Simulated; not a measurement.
# H7N2PSi2: a spread of methods and bases

Aim: run H7N2PSi2 under a spread of inputs, and see what each costs and gives.

The runs use an electronic-structure code, Gaussian basis; the settings change from run to run.

### 1 The relaxed structure

An earlier PBE0-D4 in a triple-zeta def2 set relaxation fixed the geometry.

12 atoms, charge 0, spin multiplicity 1.

Atoms are counted from 1 here; the program's logs count them from 0.

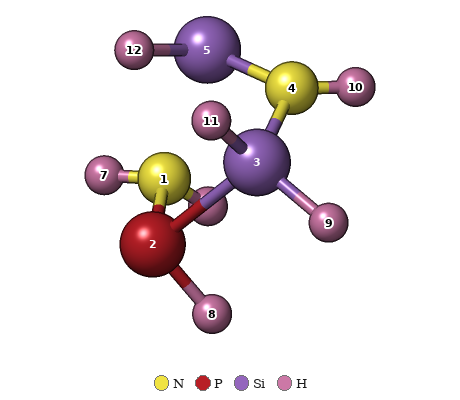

The structure; nitrogen yellow, phosphorus red, silicon purple, hydrogen pink; atoms are numbered from 1 in the order of the file.

Coordinates:

| atom | x (Å) | y (Å) | z (Å) |
| --- | --- | --- | --- |
| N1 | -1.49161 | 0.44165 | -0.09459 |
| P2 | -0.90776 | -0.68540 | 1.18714 |
| Si3 | 1.25867 | -0.66286 | 0.41307 |
| N4 | 1.13780 | 0.33294 | -0.96863 |
| Si5 | -0.00399 | 1.68918 | -0.82208 |
| H6 | -1.87797 | -0.05257 | -0.89204 |
| H7 | -2.23330 | 1.02520 | 0.28228 |
| H8 | -1.27257 | -1.89712 | 0.53550 |
| H9 | 1.70491 | -2.05888 | 0.12740 |
| H10 | 1.34896 | -0.02280 | -1.88715 |
| H11 | 2.10976 | -0.09557 | 1.48670 |
| H12 | 0.30401 | 1.93102 | 0.66651 |

### 2 LC-wPBE/def2-mTZVP

Contents of in.yaml:

```yaml
crystal:
  periodic: [false, false, false]
  atoms:
    - {symbol: N, position_ang: [-1.491608, 0.441649, -0.094595]}
    - {symbol: P, position_ang: [-0.907762, -0.685396, 1.187144]}
    - {symbol: Si, position_ang: [1.258669, -0.662861, 0.413073]}
    - {symbol: N, position_ang: [1.137796, 0.332941, -0.968626]}
    - {symbol: Si, position_ang: [-0.003992, 1.689185, -0.822079]}
    - {symbol: H, position_ang: [-1.877971, -0.052567, -0.892044]}
    - {symbol: H, position_ang: [-2.233301, 1.025197, 0.282282]}
    - {symbol: H, position_ang: [-1.272572, -1.897120, 0.535495]}
    - {symbol: H, position_ang: [1.704910, -2.058884, 0.127397]}
    - {symbol: H, position_ang: [1.348960, -0.022799, -1.887146]}
    - {symbol: H, position_ang: [2.109759, -0.095573, 1.486696]}
    - {symbol: H, position_ang: [0.304013, 1.931025, 0.666505]}
basis:
  gaussian: {orbitals: def2-mTZVP}
hamiltonian: {xc: {name: LC-wPBE}}
```

The run is started by

```sh
$ dft run in.yaml --threads 4 --pin off --events-out ev --progress --plain --max-ram 10444MiB
```

The log of the run:

```text
Functional definition: LC-wPBE
  name "LC-wPBE"
  cite "Vydrov & Scuseria, J. Chem. Phys. 125, 234109 (2006) doi:10.1063/1.2409292"
  cite "Heyd & Scuseria, J. Chem. Phys. 120, 7274 (2004) doi:10.1063/1.1668634"
  cite "Ernzerhof & Perdew, J. Chem. Phys. 109, 3313 (1998) doi:10.1063/1.476928"
  cite "Perdew, Burke & Ernzerhof, Phys. Rev. Lett. 77, 3865 (1996) doi:10.1103/PhysRevLett.77.3865"
  parent pbe
  parameter omega = 0.4/bohr
  exchange = pbe_x_sr(omega) + exact_x_lr(omega)
  correlation = pbe_c
1233 factors; their error is unknown
473 factors; integrals over basis functions are off by at most 7.5e-6 eV
mean field evaluation 1: about -28122.7422 eV, gradient 6.1e1 eV
mean field evaluation 2: about -28121.9680 eV, gradient 6.3e1 eV
mean field evaluation 4: about -28129.8781 eV, gradient 2.1e0 eV
mean field evaluation 8: about -28129.8900 eV, gradient 4.2e-2 eV
mean field evaluation 16: about -28129.8652 eV, gradient 3.8e-5 eV
mean field -28129.86519351 eV, -1033.7534787540 hartree, gradient 3.8e-5 eV, S^2 0.000000; 0 other end points of the search recorded, 0 dependent functions left out
reference -28129.86519352 eV, -1033.7534787543 hartree; 32, 32 occupied and 93, 93 virtual orbitals, 1233 factors
Total energy: -28129.86519352 eV, -1033.7534787543 hartree
```

It took 1.4 s on 4 threads of Arm Neoverse V2, shared host.

### 3 wB97X-V/aug-cc-pVTZ

Set apart from the defaults: a grid of angular degree 11, finite nuclei.

in.yaml, as its differences from that of step 2:

```diff
@@ -16,3 +16,3 @@
 basis:
-  gaussian: {orbitals: def2-mTZVP}
-hamiltonian: {xc: {name: LC-wPBE}}
+  gaussian: {orbitals: aug-cc-pVTZ, final_grid: {core_spheres: 5, valence_spheres: 4, degree: 11}, nuclear_model: gaussian}
+hamiltonian: {xc: {name: wB97X-V}}
```

Launched as before.

The log of the run, shortened:

```text
Functional definition: wB97X-V
  name "wB97X-V"
  cite "Mardirossian & Head-Gordon, Phys. Chem. Chem. Phys. 16, 9904 (2014) doi:10.1039/C3CP54374A"
  cite "Becke, J. Chem. Phys. 107, 8554 (1997) doi:10.1063/1.475007"
  cite "Vydrov & Van Voorhis, J. Chem. Phys. 133, 244103 (2010) doi:10.1063/1.3521275"
[...]
      + integral(e_c_pw_opposite_spin*poly(b97_u_opposite, cos0, cos1)) + vv10(b, c)
1887 factors; their error is unknown
677 factors; integrals over basis functions are off by at most 1.8e-5 eV
[...]
mean field -28136.11273908 eV, -1033.9830718188 hartree, gradient 6.0e-5 eV, S^2 0.000000; 0 other end points of the search recorded, 0 dependent functions left out
reference -28136.11273457 eV, -1033.9830716534 hartree; 32, 32 occupied and 371, 371 virtual orbitals, 1887 factors
Total energy: -28136.11273457 eV, -1033.9830716534 hartree
```

It took 11 s on 4 threads of Arm Neoverse V2, shared host; peak memory 1.8 GiB.

### 4 PBE/def2-TZVP

This run has charge -1, multiplicity 2, coordinates scaled by 0.96, the search for lower states set to full.

Contents of in.yaml:

```yaml
crystal:
  periodic: [false, false, false]
  atoms:
    - {symbol: N, position_ang: [-1.431943, 0.423983, -0.090812]}
    - {symbol: P, position_ang: [-0.871451, -0.657980, 1.139658]}
    - {symbol: Si, position_ang: [1.208322, -0.636346, 0.396550]}
    - {symbol: N, position_ang: [1.092284, 0.319623, -0.929881]}
    - {symbol: Si, position_ang: [-0.003833, 1.621618, -0.789196]}
    - {symbol: H, position_ang: [-1.802852, -0.050464, -0.856362]}
    - {symbol: H, position_ang: [-2.143969, 0.984189, 0.270991]}
    - {symbol: H, position_ang: [-1.221669, -1.821236, 0.514075]}
    - {symbol: H, position_ang: [1.636713, -1.976528, 0.122301]}
    - {symbol: H, position_ang: [1.295002, -0.021887, -1.811661]}
    - {symbol: H, position_ang: [2.025369, -0.091750, 1.427228]}
    - {symbol: H, position_ang: [0.291852, 1.853784, 0.639845]}
basis:
  gaussian: {orbitals: def2-TZVP}
total_charge: -1
magnetization: {spin_polarized: true, initial_magnetization: 1}
hamiltonian: {xc: {name: PBE}}
scf: {lower_state_search: full}
```

The command is unchanged.

The log of the run, shortened:

```text
Functional definition: PBE
  name "PBE"
  cite "Perdew, Burke & Ernzerhof, Phys. Rev. Lett. 77, 3865 (1996) doi:10.1103/PhysRevLett.77.3865"
  parent pbe
[...]
1392 factors; their error is unknown
[...]
mean field -28123.44274682 eV, -1033.5174581913 hartree, gradient 6.3e-5 eV, S^2 0.751762; 5 other end points of the search recorded, 0 dependent functions left out
reference -28123.44279281 eV, -1033.5174598817 hartree; 33, 32 occupied and 182, 183 virtual orbitals, 1392 factors
Total energy: -28123.44279281 eV, -1033.5174598817 hartree
```

It took 12 s on 4 threads of Arm Neoverse V2, shared host; peak memory 0.73 GiB.

⟨S²⟩ 0.752.

### 5 RPA/aug-cc-pVDZ

Set apart from the defaults: finite nuclei, the search for lower states set to off.

Contents of in.yaml:

```yaml
crystal:
  periodic: [false, false, false]
  atoms:
    - {symbol: N, position_ang: [-1.491608, 0.441649, -0.094595]}
    - {symbol: P, position_ang: [-0.907762, -0.685396, 1.187144]}
    - {symbol: Si, position_ang: [1.258669, -0.662861, 0.413073]}
    - {symbol: N, position_ang: [1.137796, 0.332941, -0.968626]}
    - {symbol: Si, position_ang: [-0.003992, 1.689185, -0.822079]}
    - {symbol: H, position_ang: [-1.877971, -0.052567, -0.892044]}
    - {symbol: H, position_ang: [-2.233301, 1.025197, 0.282282]}
    - {symbol: H, position_ang: [-1.272572, -1.897120, 0.535495]}
    - {symbol: H, position_ang: [1.704910, -2.058884, 0.127397]}
    - {symbol: H, position_ang: [1.348960, -0.022799, -1.887146]}
    - {symbol: H, position_ang: [2.109759, -0.095573, 1.486696]}
    - {symbol: H, position_ang: [0.304013, 1.931025, 0.666505]}
basis:
  gaussian: {orbitals: aug-cc-pVDZ, nuclear_model: gaussian}
hamiltonian: {xc: {name: HF}}
correlation: {method: rpa}
scf: {lower_state_search: off}
```

The command is unchanged.

The log of the run, shortened:

```text
Functional definition: HF
  name "HF"
  cite "Fock, Z. Phys. 61, 126 (1930) doi:10.1007/BF01340294"
  parent pbe
[...]
1881 factors; integrals over basis functions are off by at most 9.0e-4 eV
[...]
mean field -28071.48101941 eV, -1031.6078999300 hartree, gradient 3.5e-6 eV, S^2 0.000000; 0 other end points of the search recorded, 0 dependent functions left out
17 core orbitals not correlated: weight in the atoms' cores, before any rotation towards them, 1.000 or more for the frozen orbitals, at most 0.000 for the correlated occupied ones
reference -28071.48101941 eV, -1031.6078999300 hartree; 15, 15 occupied and 158, 158 virtual orbitals, 1881 factors
Total energy: -28093.67802471 eV, -1032.4236248292 hartree
Checks for a lower state left out: stability, starts, cluster_reference, orbital_swaps, neighbouring_geometries, increment
```

Wall time 2.8 s (4 threads of Arm Neoverse V2, shared host); peak memory 0.61 GiB.

### 6 PBEsol/aug-pcseg-2

Set apart from the defaults: a grid of angular degree 47, D4 dispersion.

in.yaml, as its differences from that of step 5:

```diff
@@ -16,5 +16,4 @@
 basis:
-  gaussian: {orbitals: aug-cc-pVDZ, nuclear_model: gaussian}
-hamiltonian: {xc: {name: HF}}
-correlation: {method: rpa}
-scf: {lower_state_search: off}
+  gaussian: {orbitals: aug-pcseg-2, final_grid: {core_spheres: 20, valence_spheres: 16, degree: 47}}
+hamiltonian: {xc: {name: PBEsol}, dispersion: d4}
+output: {forces: true}
```

Same command.

The log of the run, shortened:

```text
Functional definition: PBEsol
  name "PBEsol"
  cite "Perdew et al., Phys. Rev. Lett. 100, 136406 (2008) doi:10.1103/PhysRevLett.100.136406"
  cite "Perdew, Burke & Ernzerhof, Phys. Rev. Lett. 77, 3865 (1996) doi:10.1103/PhysRevLett.77.3865"
  parent pbesol
[...]
1784 factors; their error is unknown
[...]
mean field -28068.70149441 eV, -1031.5057542703 hartree, gradient 3.1e-5 eV, S^2 0.000000; 0 other end points of the search recorded, 0 dependent functions left out
[...]
reference -28068.70157566 eV, -1031.5057572563 hartree; 32, 32 occupied and 371, 371 virtual orbitals, 1784 factors
Total energy: -28068.83887047 eV, -1031.5108027475 hartree
Atom 0 at    -1.491608     0.441649    -0.094595 Å, force     0.431149     0.096761     0.023878 eV/Å
Atom 1 at    -0.907762    -0.685396     1.187144 Å, force     0.065961     0.132343     0.349649 eV/Å
Atom 2 at     1.258669    -0.662861     0.413073 Å, force    -0.127840    -0.034344     0.073080 eV/Å
Atom 3 at     1.137796     0.332941    -0.968626 Å, force    -0.015679     0.213220     0.189523 eV/Å
Atom 4 at    -0.003992     1.689185    -0.822079 Å, force    -0.134103     0.089818    -0.180541 eV/Å
Atom 5 at    -1.877971    -0.052567    -0.892044 Å, force    -0.162561    -0.225216    -0.369490 eV/Å
Atom 6 at    -2.233301     1.025197     0.282282 Å, force    -0.321253     0.273916     0.185208 eV/Å
Atom 7 at    -1.272572    -1.897120     0.535495 Å, force    -0.060387    -0.255196    -0.146528 eV/Å
Atom 8 at     1.704910    -2.058884     0.127397 Å, force     0.069707    -0.218108    -0.040511 eV/Å
Atom 9 at     1.348960    -0.022799    -1.887146 Å, force     0.101354    -0.165485    -0.439289 eV/Å
Atom 10 at     2.109759    -0.095573     1.486696 Å, force     0.117647     0.111272     0.155230 eV/Å
Atom 11 at     0.304013     1.931025     0.666505 Å, force     0.036005    -0.018982     0.199791 eV/Å
Dipole moment:    -0.460103    -0.530683    -0.104956 e Å
```

It took 13 s on 4 threads of Arm Neoverse V2, shared host; peak memory 0.93 GiB.

Largest force 0.480 eV/Å, dipole 3.41 D.

(Part 1 of 2 ends here.)
